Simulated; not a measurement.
# Molecular dynamics of CH3AlOS (part 1 of 2)

The run: molecular dynamics of CH3AlOS, SMILES [OH][AlH][CH]=S. Method and program: RKS revPBE/6-31G*.

The geometry comes from this level: PBE0-D4/def2-TZVP. Figures and captions count atoms from 1; the log counts them from 0 in places.

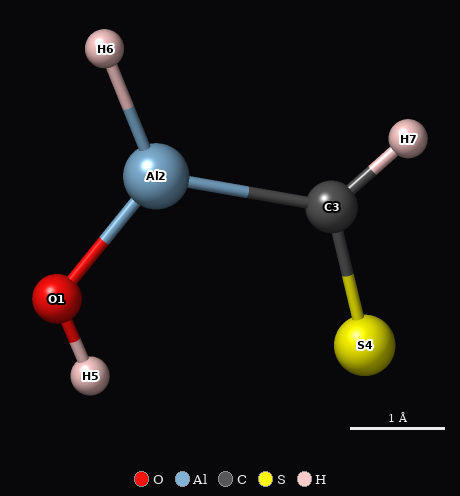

Figure 1. The structure as given in the input (ball-and-stick view, seen at a tilt; atoms are numbered from 1 in the order of the input). Sticks mark near contacts.

Key numbers:

| quantity | value |
| --- | --- |
| outcome | finished |
| mean temperature over the second half | 433 K |
| trajectory | 20 steps, 20 fs |
| ensemble | nvt_nose_hoover |
| temperature in the input | 700 K |
| time step | 1 fs |
| potential energy (last step) | −20559.8058 eV |
| SCF solution under orbital rotations (last step) | stable |
| largest force (length of the vector) (last step) | 2.052 eV/Å |
| dipole moment (last step) | 1.70 D |
| hardware | 2 threads of Arm Neoverse V1, 23 GiB of memory available, shared host |
| wall time | 26 s (CPU time 48 s) |
| peak memory | 0.36 GiB |

Notes:

So short a trajectory is not equilibrated. The temperature stays far from the 700 K of the thermostat over the second half: the run isn't equilibrated.

The input:
```yaml
crystal:
  periodic: [false, false, false]
  atoms:
    - {symbol: O, position_ang: [-1.751473, 0.543627, 0.267061]}
    - {symbol: Al, position_ang: [-0.085057, 0.812871, 0.344903]}
    - {symbol: C, position_ang: [1.056635, -0.661564, -0.305935]}
    - {symbol: S, position_ang: [0.303304, -1.986696, -0.853895]}
    - {symbol: H, position_ang: [-2.057395, -0.296032, -0.082931]}
    - {symbol: H, position_ang: [0.444486, 2.182533, 0.914542]}
    - {symbol: H, position_ang: [2.150701, -0.662739, -0.329346]}
basis:
  gaussian: {orbitals: "6-31G*"}
hamiltonian: {xc: {name: revPBE}}
md: {timestep: 1 fs, n_steps: 20, ensemble: nvt_nose_hoover, temperature: 700, initial_velocities: maxwell_boltzmann, seed: 401}
```

Command:
```bash
dft run in.yaml --threads 2 --pin off --events-out ev --progress --plain --max-ram 4352MiB
```

What the program printed:
```
Functional definition: revPBE
  name "revPBE"
  cite "Zhang & Yang, Phys. Rev. Lett. 80, 890 (1998) doi:10.1103/PhysRevLett.80.890"
  cite "Perdew, Burke & Ernzerhof, Phys. Rev. Lett. 77, 3865 (1996) doi:10.1103/PhysRevLett.77.3865"
  parameter kappa = 1.245
  parameter beta = 0.06672455060314922
  exchange = pbe_x(kappa = kappa, mu = beta*pi^2/3)
  correlation = pbe_c(beta = beta)
848 factors; their error is unknown
mean field evaluation 1: about -20549.0721 eV, gradient 7.3e1 eV
mean field evaluation 2: about -20487.2460 eV, gradient 1.6e2 eV
mean field evaluation 4: about -20557.8035 eV, gradient 2.9e1 eV
mean field evaluation 8: about -20560.0530 eV, gradient 6.1e-2 eV
mean field evaluation 16: about -20560.0098 eV, gradient 4.9e-5 eV
mean field -20560.00978416 eV, -755.5664234928 hartree, gradient 4.9e-5 eV, S^2 0.000000; 1 other end points of the search recorded, 0 dependent functions left out
the calculation of the forces begins
reference -20560.00983665 eV, -755.5664254218 hartree; 23, 23 occupied and 51, 51 virtual orbitals, 848 factors
md step     0: t =     0.00 fs  T =   700.0 K  F+E_penalty+E_count = -20560.00978416 eV  E_kin = 0.452410 eV  conserved = -20559.55737417 eV  (41 SCF iters)
these checks for a lower state are left out or cut short: starts, cluster_reference, orbital_swaps, neighbouring_geometries, increment
848 factors; their error is unknown
mean field -20560.00444905 eV, -755.5662274309 hartree, gradient 1.4e-5 eV, S^2 0.000000; 0 other end points of the search recorded, 0 dependent functions left out
[... from here on the field's lines of each further geometry are left out, up to the last ...]
md step     1: t =     1.00 fs  T =   693.5 K  F+E_penalty+E_count = -20560.00444905 eV  E_kin = 0.448181 eV  conserved = -20559.55626812 eV  (29 SCF iters)
md step     2: t =     2.00 fs  T =   667.6 K  F+E_penalty+E_count = -20559.98831364 eV  E_kin = 0.431492 eV  conserved = -20559.55682314 eV  (30 SCF iters)
md step     3: t =     3.00 fs  T =   617.5 K  F+E_penalty+E_count = -20559.95619646 eV  E_kin = 0.399112 eV  conserved = -20559.55709083 eV  (30 SCF iters)
md step     4: t =     4.00 fs  T =   543.2 K  F+E_penalty+E_count = -20559.90664663 eV  E_kin = 0.351049 eV  conserved = -20559.55561836 eV  (29 SCF iters)
md step     5: t =     5.00 fs  T =   475.4 K  F+E_penalty+E_count = -20559.86151551 eV  E_kin = 0.307257 eV  conserved = -20559.55430564 eV  (29 SCF iters)
md step     6: t =     6.00 fs  T =   443.2 K  F+E_penalty+E_count = -20559.84086457 eV  E_kin = 0.286428 eV  conserved = -20559.55452643 eV  (30 SCF iters)
md step     7: t =     7.00 fs  T =   442.9 K  F+E_penalty+E_count = -20559.84191137 eV  E_kin = 0.286262 eV  conserved = -20559.55580152 eV  (30 SCF iters)
md step     8: t =     8.00 fs  T =   447.8 K  F+E_penalty+E_count = -20559.84576430 eV  E_kin = 0.289410 eV  conserved = -20559.55659022 eV  (30 SCF iters)
md step     9: t =     9.00 fs  T =   441.6 K  F+E_penalty+E_count = -20559.84089548 eV  E_kin = 0.285389 eV  conserved = -20559.55584661 eV  (30 SCF iters)
md step    10: t =    10.00 fs  T =   438.5 K  F+E_penalty+E_count = -20559.83779171 eV  E_kin = 0.283379 eV  conserved = -20559.55487718 eV  (31 SCF iters)
md step    11: t =    11.00 fs  T =   454.6 K  F+E_penalty+E_count = -20559.84914669 eV  E_kin = 0.293779 eV  conserved = -20559.55598067 eV  (30 SCF iters)
md step    12: t =    12.00 fs  T =   468.2 K  F+E_penalty+E_count = -20559.85943675 eV  E_kin = 0.302608 eV  conserved = -20559.55761488 eV  (30 SCF iters)
md step    13: t =    13.00 fs  T =   448.5 K  F+E_penalty+E_count = -20559.84580779 eV  E_kin = 0.289835 eV  conserved = -20559.55695182 eV  (31 SCF iters)
md step    14: t =    14.00 fs  T =   407.4 K  F+E_penalty+E_count = -20559.81701147 eV  E_kin = 0.263271 eV  conserved = -20559.55491946 eV  (31 SCF iters)
md step    15: t =    15.00 fs  T =   387.1 K  F+E_penalty+E_count = -20559.80269413 eV  E_kin = 0.250170 eV  conserved = -20559.55391089 eV  (30 SCF iters)
md step    16: t =    16.00 fs  T =   409.8 K  F+E_penalty+E_count = -20559.81812025 eV  E_kin = 0.264822 eV  conserved = -20559.55491652 eV  (30 SCF iters)
md step    17: t =    17.00 fs  T =   452.9 K  F+E_penalty+E_count = -20559.84789508 eV  E_kin = 0.292677 eV  conserved = -20559.55710947 eV  (30 SCF iters)
md step    18: t =    18.00 fs  T =   469.0 K  F+E_penalty+E_count = -20559.85912594 eV  E_kin = 0.303146 eV  conserved = -20559.55818541 eV  (30 SCF iters)
md step    19: t =    19.00 fs  T =   437.6 K  F+E_penalty+E_count = -20559.83672940 eV  E_kin = 0.282839 eV  conserved = -20559.55642537 eV  (31 SCF iters)
the calculation of the forces begins
reference -20559.80577917 eV, -755.5589264476 hartree; 23, 23 occupied and 51, 51 virtual orbitals, 848 factors
848 factors; their error is unknown
mean field -20559.80572645 eV, -755.5589245103 hartree, gradient 1.1e-5 eV, S^2 0.000000; 2 other end points of the search recorded, 0 dependent functions left out
the calculation of the forces begins
reference -20559.80577917 eV, -755.5589264476 hartree; 23, 23 occupied and 51, 51 virtual orbitals, 848 factors
md step    20: t =    20.00 fs  T =   393.4 K  F+E_penalty+E_count = -20559.80572645 eV  E_kin = 0.254280 eV  conserved = -20559.55430437 eV  (47 SCF iters)
```

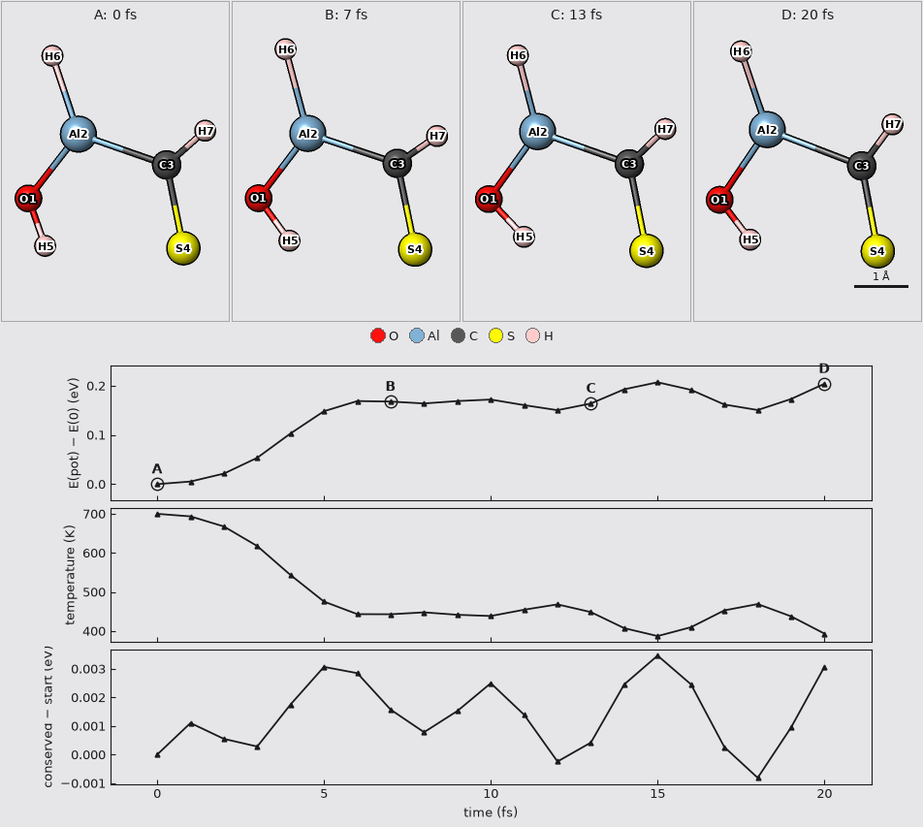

Figure 2. Frames of the molecular dynamics (ball-and-stick, seen at a tilt) above the curves, on which the letters mark them. The trajectory kept here has 21 frames over 20 fs. The temperature starts at 700 K, ranges from 387 to 700 K and averages 433 K over the second half. The potential energy ends 0.204 eV above its first value. The conserved quantity stays within 0.0043 eV. After an unweighted best fit of the last frame on the first, the root-mean-square displacement is 0.21 Å.

```
Total energy: -20559.80577917 eV, -755.5589264476 hartree
Atom 0 at    -1.815824     0.555930     0.234346 Å, force     1.112895     1.519152     0.814358 eV/Å
Atom 1 at    -0.072091     0.894273     0.408301 Å, force    -0.493612    -0.728469    -0.068847 eV/Å
Atom 2 at     1.029220    -0.630120    -0.433234 Å, force    -1.507245     0.495926     0.596151 eV/Å
Atom 3 at     0.321944    -2.074301    -0.850927 Å, force     0.538304     0.521605     0.016097 eV/Å
Atom 4 at    -1.859707    -0.265614    -0.256154 Å, force    -0.205222    -1.075532    -0.637433 eV/Å
Atom 5 at     0.711897     1.975459     1.363397 Å, force    -0.476418    -0.161116    -0.335369 eV/Å
Atom 6 at     2.093743    -0.448622    -0.360265 Å, force     1.031297    -0.571566    -0.384957 eV/Å
Dipole moment:     0.288512     0.200628    -0.039305 e Å
```

Trajectory as extended XYZ (Å, eV, eV/Å), 21 frames, from step=0 to step=20:
```
7
Properties=species:S:1:pos:R:3:forces:R:3 step=0 time_fs=0.0 energy=-20560.00978 temperature=700.0
O    -1.7515    0.5436    0.2671   -0.8280   0.6639   0.3001
Al   -0.0851    0.8129    0.3449    0.7314   0.2169   0.0762
C     1.0566   -0.6616   -0.3059    0.4156   0.7223   0.2985
S     0.3033   -1.9867   -0.8539   -0.6084  -1.1815  -0.4898
H    -2.0574   -0.2960   -0.0829   -0.2154  -0.7439  -0.3113
H     0.4445    2.1825    0.9145    0.0602   0.2746   0.1153
H     2.1507   -0.6627   -0.3293    0.4444   0.0477   0.0109
7
Properties=species:S:1:pos:R:3:forces:R:3 step=1 time_fs=1.0 energy=-20560.00445 temperature=693.5
O    -1.7521    0.5458    0.2663   -0.7604   1.0010   0.4477
Al   -0.0879    0.8143    0.3469    1.0232   0.6131   0.2396
C     1.0518   -0.6523   -0.3115    0.8567   0.2842   0.1626
S     0.3049   -1.9916   -0.8536   -0.6152  -0.9731  -0.4132
H    -2.0125   -0.2967   -0.0937   -0.3926  -1.1470  -0.4916
H     0.4854    2.1841    0.9445   -0.0944  -0.0147  -0.0097
H     2.1597   -0.6936   -0.3325   -0.0173   0.2366   0.0647
7
Properties=species:S:1:pos:R:3:forces:R:3 step=2 time_fs=2.0 energy=-20559.98831 temperature=667.6
O    -1.7532    0.5486    0.2659   -0.9214   0.6246   0.2893
Al   -0.0905    0.8160    0.3489    1.2880   0.9638   0.3995
C     1.0477   -0.6427   -0.3170    1.2482  -0.1931   0.0264
S     0.3062   -1.9967   -0.8534   -0.6035  -0.7350  -0.3290
H    -1.9715   -0.3083   -0.1092   -0.3216  -0.8275  -0.3636
H     0.5255    2.1856    0.9745   -0.2470  -0.2694  -0.1309
H     2.1685   -0.7221   -0.3350   -0.4426   0.4367   0.1083
7
Properties=species:S:1:pos:R:3:forces:R:3 step=3 time_fs=3.0 energy=-20559.95620 temperature=617.5
O    -1.7548    0.5518    0.2656   -1.1312  -0.2116  -0.0835
Al   -0.0925    0.8180    0.3511    1.4974   1.2336   0.5363
C     1.0446   -0.6333   -0.3224    1.4699  -0.6608  -0.0958
S     0.3074   -2.0021   -0.8534   -0.5750  -0.4814  -0.2424
H    -1.9334   -0.3278   -0.1281   -0.1675  -0.0363  -0.0174
H     0.5632    2.1844    1.0031   -0.3814  -0.4628  -0.2335
H     2.1731   -0.7465   -0.3365   -0.7121   0.6194   0.1363
7
Properties=species:S:1:pos:R:3:forces:R:3 step=4 time_fs=4.0 energy=-20559.90665 temperature=543.2
O    -1.7571    0.5548    0.2653   -1.2218  -1.0111  -0.4566
Al   -0.0940    0.8205    0.3535    1.6324   1.4090   0.6392
C     1.0427   -0.6245   -0.3279    1.4651  -1.0700  -0.1943
S     0.3084   -2.0077   -0.8534   -0.5314  -0.2262  -0.1587
H    -1.8970   -0.3477   -0.1472   -0.0861   0.7276   0.3321
H     0.5972    2.1789    1.0295   -0.4877  -0.5854  -0.3091
H     2.1708   -0.7649   -0.3367   -0.7706   0.7562   0.1474
```
